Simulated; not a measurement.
# Neighbours in NaLaS₂, shell by shell

NaLaS₂ (space group P4/mmm, No. 123), with a = 4.107 Å and c = 5.563 Å. The picture shows the structure after relaxing cell and atoms with LDA.

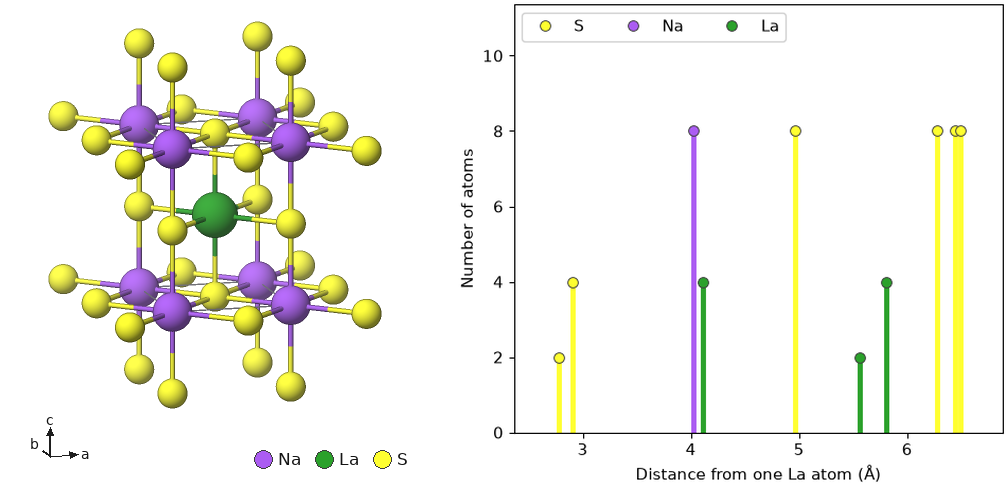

Counting outward from one La, the atoms come in shells: 2 S at 2.78 Å, 4 S at 2.90 Å, 8 Na at 4.02 Å and 4 La at 4.11 Å. A pair distribution function has its peaks at these distances, each broadened by the atoms' motion. The nearest other La atoms lie 4.11 Å away, 1.48 times as far as the first shell.

| distance (Å) | element | atoms |
| --- | --- | --- |
| 2.782 | S | 2 |
| 2.904 | S | 4 |
| 4.021 | Na | 8 |
| 4.107 | La | 4 |
| 4.960 | S | 8 |
| 5.563 | La | 2 |
| 5.808 | La | 4 |
| 6.276 | S | 8 |
| 6.440 | S | 8 |
| 6.493 | S | 8 |

The structure is taken as given: this run doesn't tell whether it is the form that the compound takes at room conditions.

Measured cost: 10 s on 2 threads of Arm Neoverse V2, shared host (cell relaxation, LDA, NaLaS2, 4 atoms, k-mesh 6×6×6, cutoff 420 eV).
